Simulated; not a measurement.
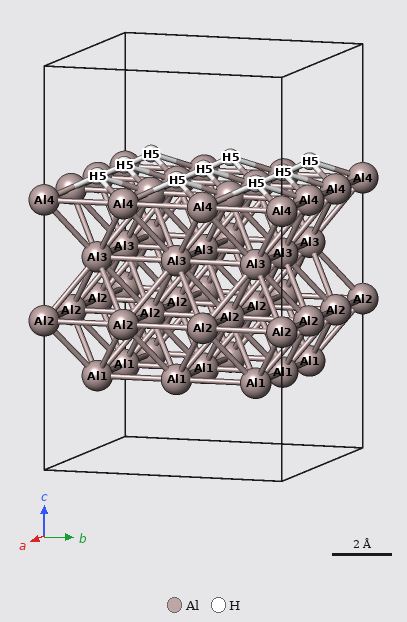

*The structure (ball-and-stick view of the 3 × 3 repeat of the cell, with the vacuum cut short, seen slightly off an axis; atoms are numbered from 1 in the order of the input).*

Single-point calculation, with input and output: Al4H

System: Al4H (slab, 5 atoms in the cell).
Method: DFT, PBEsol, plane waves, PAW, no spin polarisation.

The structure derives from an entry of the Crystallography Open Database. Figures and captions count atoms from 1; the log counts them from 0 in places.

## Input file
```yaml
crystal:
  lattice:
    - [2.8394270044, 0.0, 0.0]
    - [0.0, 2.8394270044, 0.0]
    - [0.0, 0.0, 25.0233342686]
  atoms:
    - { symbol: Al, position: [0.5, 0.5, 0.3396829498] }
    - { symbol: Al, position: [0.0, 0.0, 0.4199191833] }
    - { symbol: Al, position: [0.5, 0.5, 0.5023432844] }
    - { symbol: Al, position: [0.0, 0.0, 0.5855166221] }
    - { symbol: H, position: [0.5, 0.5, 0.6133175039] }
basis:
  ecutwfc: 420
kpoints:
  mp_grid: { grid: [10, 10, 1] }
hamiltonian:
  xc: pbesol
scf:
  occupations: { method: methfessel_paxton, width: 0.15 }
output:
  forces: true
  eigenvalues: true
efield:
  axis: 3
  dipole_correction: true
  ramp_width: 0.04
```

Hardware: 1 thread of AMD EPYC (Zen 3), 32 GiB of memory available, shared host.

Command:
```bash
dft run input.yaml --threads 1 --pin off --max-ram 2560MiB --backend cpu --events-out ev --progress --plain --runs-dir out
```

## The program's output
```
Engine: dft, x86_64-unknown-linux-gnu
Pseudopotentials: kind: paw
Pseudopotential: Al, paw, valence charge 3, recommended cutoff 420 eV (normal), Al.paw
Pseudopotential: H, paw, valence charge 1, recommended cutoff 420 eV (normal), H.paw
Functional definition: PBEsol
  exchange = pbesol_x
  correlation = pbesol_c
Crystal: 5 atoms, lattice volume = 201.747 Å³
Basis set: ecut = 420 eV, 3951 PW (Γ), exchange–correlation on 40×40×360 points (8 copies of the dense FFT grid, shifted against one another)
Bands: 12, of which v1, the nominal top of the filled ones, is band 7 counted from 1 (6 counted from 0)
Symmetry: 8 space group operations
Space group: P4mm (ITA 99), of the structure as read, at distance tolerance 5.9e-5 Å
k-points: 21 of 100
Non-local potential: Al, projectors of the file, l = 0: 2, l = 1: 2, l = 2: 1
Non-local potential: H, projectors of the file, l = 0: 2, l = 1: 1
PAW form: soft (Blöchl's): semilocal exchange-correlation on the pseudo side does not see the compensation charge
PAW frozen core: Al, regenerated for the run's functional, and the local potential with it (the file was generated under x = pbe(κ = 0.804, μ = 0.2195149727645171), c = pbe(β = 0.06672455060314922))
PAW one-centre angular grid: Al, 110 points (default); XC on 64 Gauss nodes
PAW one-centre angular grid: H, 110 points (default); XC on 64 Gauss nodes
Initial density: superposition of atomic densities (neutral atoms: chi_scale 0, normalization atom), corrected by the library's trained network
Initial wavefunctions: pseudopotential atomic-orbital guess
Functional: x = pbesol(κ = 0.804, μ = 0.12345679012345678), c = pbesol(β = 0.046)
SCF iter   1: F=—  HF=-2112.481090 eV  |F-HF|=—  |Δ(HF+E_count)|=         —  Δρ=2.13e-3  dr2=6.52e-2  ethr=1.77e-3  p=0.008 e·Å  D=7.58e-3 V/Å  ΔV_dip=-0.19 eV  dr2_dipole=1.36e-2  V_vac-E_F(+/−)=4.09/4.28 eV  ⟨swp⟩=8.2  Hψ=2115  notcnv=0
efield: sawtooth ramp at fractional position 0.9565 (placed from the atoms, in the widest stretch of the axis that holds none; the zero of the levels goes with the place), width 0.0400; the density the first Hamiltonian is built on has a dipole p = 0.008 e·Å; the dipole correction subtracts the counter field D = 7.58e-3 V/Å, which shifts the + side's vacuum level by -0.19 eV against the − side's; the planar-averaged density in the ramp window peaks in size at 1.1e-5 e/Å³
preconditioner: auto → LDOS  [insulator: Δε(μ)=0.165 eV  Ē_g=7.131 eV  σ=0.150 eV  W_gap=0.63  n_scr=12 (ndim 8)  ℏωp=9.4 eV  f_vac=0.554  D(μ)=2.14/eV (n_scr^D=10)  ε∞_Penn≈2.7  β→1.0]
SCF iter   2: F=—  HF=-2112.476209 eV  |F-HF|=—  |Δ(HF+E_count)|=   4.88e-3  S|Δr|=    0.00e0  Δρ=8.78e-4  dr2=7.88e-3  ethr=5.02e-4  p=0.017 e·Å  D=1.51e-2 V/Å  ΔV_dip=-0.38 eV  dr2_dipole=2.60e-3  V_vac-E_F(+/−)=3.88/4.26 eV  ⟨swp⟩=1.4  Hψ=438  notcnv=0  defer=8
SCF iter   3: F=—  HF=-2112.476317 eV  |F-HF|=—  |Δ(HF+E_count)|=   1.07e-4  S|Δr|=    0.00e0  Δρ=3.26e-4  dr2=1.03e-3  ethr=6.06e-5  p=0.015 e·Å  D=1.32e-2 V/Å  ΔV_dip=-0.33 eV  dr2_dipole=4.58e-5  V_vac-E_F(+/−)=3.93/4.26 eV  ⟨swp⟩=2.7  Hψ=375  notcnv=0  defer=8
SCF iter   4: F=—  HF=-2112.476180 eV  |F-HF|=—  |Δ(HF+E_count)|=   1.36e-4  S|Δr|=    0.00e0  Δρ=5.78e-5  dr2=2.07e-5  ethr=7.96e-6  p=0.015 e·Å  D=1.37e-2 V/Å  ΔV_dip=-0.34 eV  dr2_dipole=2.22e-6  V_vac-E_F(+/−)=3.90/4.24 eV  ⟨swp⟩=2.2  Hψ=354  notcnv=0  defer=8
SCF iter   5: F=—  HF=-2112.476203 eV  |F-HF|=—  |Δ(HF+E_count)|=   2.28e-5  S|Δr|=    0.00e0  Δρ=1.32e-5  dr2=1.64e-6  ethr=1.59e-7  p=0.015 e·Å  D=1.36e-2 V/Å  ΔV_dip=-0.34 eV  dr2_dipole=3.51e-7  V_vac-E_F(+/−)=3.91/4.25 eV  ⟨swp⟩=2.6  Hψ=402  notcnv=0  defer=8
SCF iter   6: F=-2112.476203 eV  HF=-2112.476203 eV  |F-HF|=1.41e-9  |Δ(HF+E_count)|=   1.84e-7  S|Δr|=    0.00e0  Δρ=3.60e-6  dr2=9.29e-8  ethr=7.69e-10  p=0.015 e·Å  D=1.36e-2 V/Å  ΔV_dip=-0.34 eV  dr2_dipole=2.86e-9  V_vac-E_F(+/−)=3.91/4.25 eV  ⟨swp⟩=11.7  Hψ=1784  notcnv=0
SCF 1 converged in 6 iterations: F = -2112.476203 eV  dr2 = 9.29e-8
  greatest PAW one-centre occupation: 0.485 electrons in one spin orbital (limit 2), on the Al atom at site 0 (counted from 0), in its partial waves of l = 0
SCF converged after 6 iterations
Stability not checked: this state was not tested for a lower state beside it, because cold or Methfessel-Paxton smearing, or corrected tetrahedra, fill the levels in a way that the test cannot read (fill_not_monotonic; see scf.lower_state_search)
Free energy (F): -2112.476203 eV
Harris-Foulkes:  -2112.476203 eV  (|F-HF|=1.41e-9)
Internal energy: -2112.471606 eV  (E = F + TS)
E sigma→0 (E₀):  -2112.475054 eV
Entropy (-TS):   -0.004598 eV (-0.920 meV/atom)
Fermi energy:    0.007053 eV
Dipole field:    D = 0.013547 V/Å  (p = 0.015104 e·Å, saw-weighted, corrected)
Work function:   Φ+ = 3.9062 eV   Φ− = 4.2452 eV
Levels:          The Fermi level and band energies are counted from a zero that moves with the ramp; work functions are not
--- Per-component energies (eV) ---
  E_band       = -56.909676
  E_kinetic    = 100.358985
  E_local      = -3362.244843  (includes V_loc(G=0)·N_el)
  E_nonlocal   = 43.177081
  E_hartree    = 1650.751742
  E_xc         = -164.011796
  E_vxc        = -124.940686  (∫ρ·V_xc dr)
  E_paw        = -1819.011222  (= ΣΔE_a)
  E_vpaw       = -14.781770  (= ΣTr[D̂ρ^β])
  E_aug_tail   = -0.000999  (compensation charges beyond the density's cutoff)
  E_efield     = 0.000102  (sawtooth field / dipole correction)
  E_vefield    = 0.013357  (∫n·V_field dr)
  E_ewald      = 1438.432789
  E_core_change = 0.076556  (= ΣΔE_core)
  E_smearing   = -0.004598  (= −TS)
  E_closure    = -0.000000  (closes the sum)
  Σ components = -2112.476203   (vs F -2112.476203, Δ=0.00e0)
--- Forces (eV/Å), atoms counted from 1 ---
  atom   1  Al     0.00000000     0.00000000    -0.03423875
  atom   2  Al     0.00000000     0.00000000     0.04536096
  atom   3  Al     0.00000000     0.00000000    -0.00470793
  atom   4  Al     0.00000000     0.00000000     0.00284112
  atom   5  H     -0.00000000     0.00000000    -0.00921382
  max |Σ_I F_I| component: 4.16e-5 eV/Å
--- Band table (eV; the first three rows and the last of 21) ---
  k-point 0: bands = ["-10.9406", "-9.9809", "-8.0545", "-5.3769", "-2.6818", "0.9380", "3.0373", "4.0189", "4.2137", "5.3991", "5.4664", "5.7375"]
  k-point 1: bands = ["-10.7590", "-9.8014", "-7.8775", "-5.2037", "-2.5127", "1.1069", "3.1234", "3.2524", "4.1263", "4.2306", "4.4575", "5.4923"]
  k-point 2: bands = ["-10.2164", "-9.2655", "-7.3500", "-4.6901", "-2.0103", "0.4021", "1.3216", "1.7000", "3.1074", "3.8363", "4.7508", "4.9500"]
  k-point 20: bands = ["-3.6049", "-2.4918", "-2.4918", "-1.3958", "-1.3958", "-1.0661", "-0.9728", "0.2578", "0.4773", "0.4773", "1.3033", "2.0899"]
```

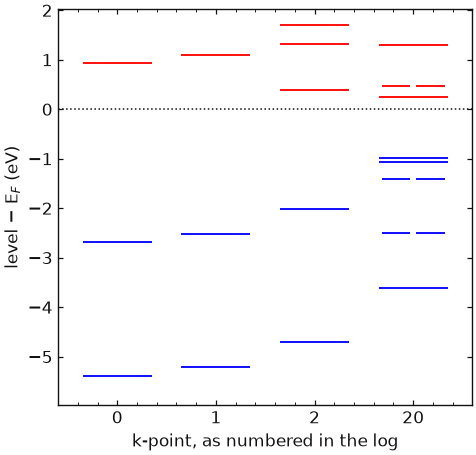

*Kohn–Sham levels near the Fermi level (dotted) at the few k-points that the log prints; levels within 0.02 eV of each other stand side by side.*

The system is metallic on the full mesh.

## Summary

- outcome: converged
- electrons treated: 13
- free energy: −2112.4762 eV
- Fermi energy: 0.007 eV
- gap on the k-point mesh: none (metallic)
- largest force (length of the vector): 0.045 eV/Å
- wall time: 5.3 s
- peak memory: 0.39 GiB

## Notes

Settings chosen away from the usual ones: scf.occupations.method set to methfessel_paxton (from gaussian); scf.occupations.width set to 0.15 (from 0.1).
